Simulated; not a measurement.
# Surface and inner layers of TiSi₂(001)

A free-standing slab of TiSi₂ with (001) faces, 24 atoms in the cell. Calculated with the PBE functional (a plane-wave cutoff of 420 eV and 16 × 10 × 1 k-points). Curves are smoothed (Gaussian, σ = 0.15 eV).

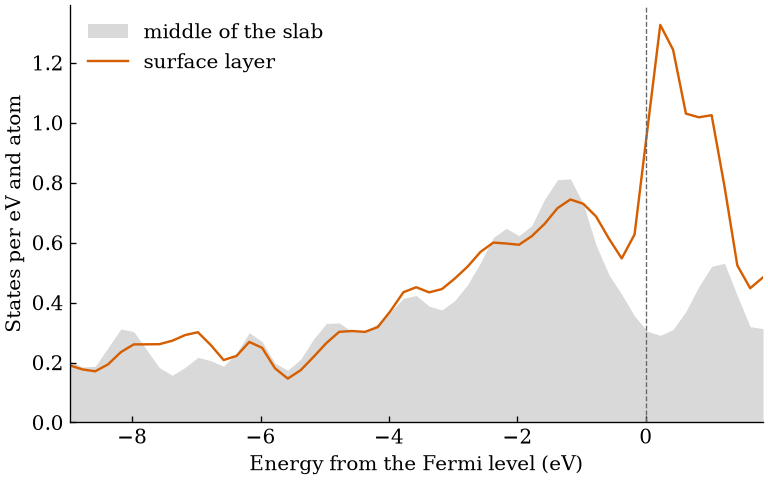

At the Fermi level a surface atom has 0.93 states per eV, an atom in the middle 0.31. Within 1 eV below zero the surface layer's states are mainly Ti 3d (60 %) with Si 3p (35 %), those in the middle mostly Ti 3d (67 %) with Si 3p (29 %).

So thin a slab has no true bulk in its middle.

Measured cost: 5.3 min on 4 threads of Intel Xeon at 2.50GHz (Skylake/Cascade Lake), shared host (SCF, states at listed k-points and DOS, PBE, TiSi2, 24 atoms, k-mesh 16×10×1, cutoff 420 eV).
